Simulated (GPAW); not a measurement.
# A resonance of the Si K edge of CaSi2 (P-3m1) against bond length

The cell was scaled uniformly, with the atoms at fixed fractional places, and the Si K spectrum of atom 2 (3 Si at 2.45 Å and 3 Ca at 3.04 Å (distorted octahedral, site symmetry 3m) at V × 1) was computed each time (GPAW, LDA, excited-electron core hole (neutral cell), 9-atom cell with 6.5 Å between holes, 4×4×4 k points, dipole transitions, Gaussian full width 0.9 eV up to 4 eV, rising linearly to 3.5 eV at 25 eV). One of the maxima over 12 eV that can be followed through the series is drawn at random; its energy counts from each run's own zero, the lowest empty level, and is refined by a parabola through three grid points.

| volume | nearest distance R (Å) | maximum (eV) |
| --- | --- | --- |
| V × 0.91 | 2.378 | 20.76 |
| V × 0.97 | 2.429 | 19.84 |
| V × 1 | 2.454 | ? |
| V × 1.09 | 2.526 | 18.11 |

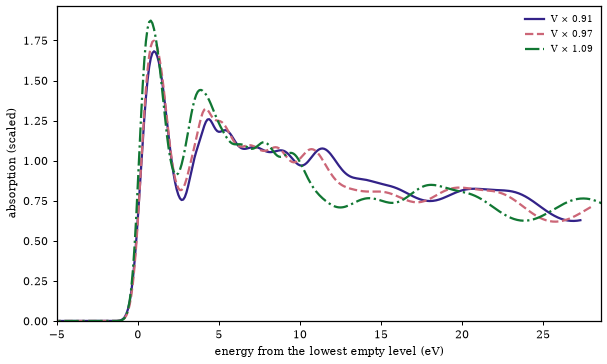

The spectra of the runs whose value is given.

**Question.** A scattering resonance should follow E = a + b/R². Fit this to the given rows and predict the maximum at V × 1.

With x = 1/R²: 0.17684, 0.16949 and 0.15672 Å⁻², mean 0.16768; the mean of E is 19.570 eV. Σ(x − x̄)(E − Ē) = 0.02739 and Σ(x − x̄)² = 0.0002073, so b = 132.1 eV Å² and a = 19.570 − 132.1 × 0.16768 = -2.59 eV. The line passes the given rows within 0.03 eV. At R = 2.454 Å, x = 0.16605 and E = 19.35 eV. The run gives 19.34 eV: the interpolation misses by +0.01 eV, against a total move of 2.65 eV over the series. The offset a shouldn't be read as the rule's energy origin: the zero itself moves with volume. Over so small a range of R any smooth trend fits this form. The mesh is coarse (0.29 Å⁻¹ between points), so small maxima may be mesh ripples. The structure is a published determination, not relaxed.

Measured cost of this study's runs, whether or not they are used above (GPAW, LDA, CaSi2, cutoff 430 eV), all on 2 MPI ranks of Arm Neoverse V1, shared host:

| run | atoms | k-mesh | spectrum's k-mesh | empty bands | core hole | wall time |
| --- | --- | --- | --- | --- | --- | --- |
| SCF | 3 | 7×7×5 | – | – | – | 12 s |
| core-level spectrum | 9 | 4×4×4 | 4×4×4 | 122 | XCH | 5.3 min |
| core-level spectrum | 9 | 4×4×4 | 4×4×4 | 111 | XCH | 5.1 min |
| core-level spectrum | 9 | 4×4×4 | 4×4×4 | 118 | XCH | 4.9 min |
| core-level spectrum | 9 | 3×3×3 | 4×4×4 | 133 | XCH | 5.5 min |

[Hosts, paths, dates, database ids (printed as entryN), source tags and the programs' standing remarks are cut or masked in the printed files.]

[Lists of maxima count a maximum above −3 eV only where it reaches 4 % of the highest in the window and stands out from its surroundings by 2 % of it (1.5 % where it reaches 55 %); shoulders and weaker maxima are passed over, and of the rest the first, up to two pre-edge ones and the few strongest are named.]
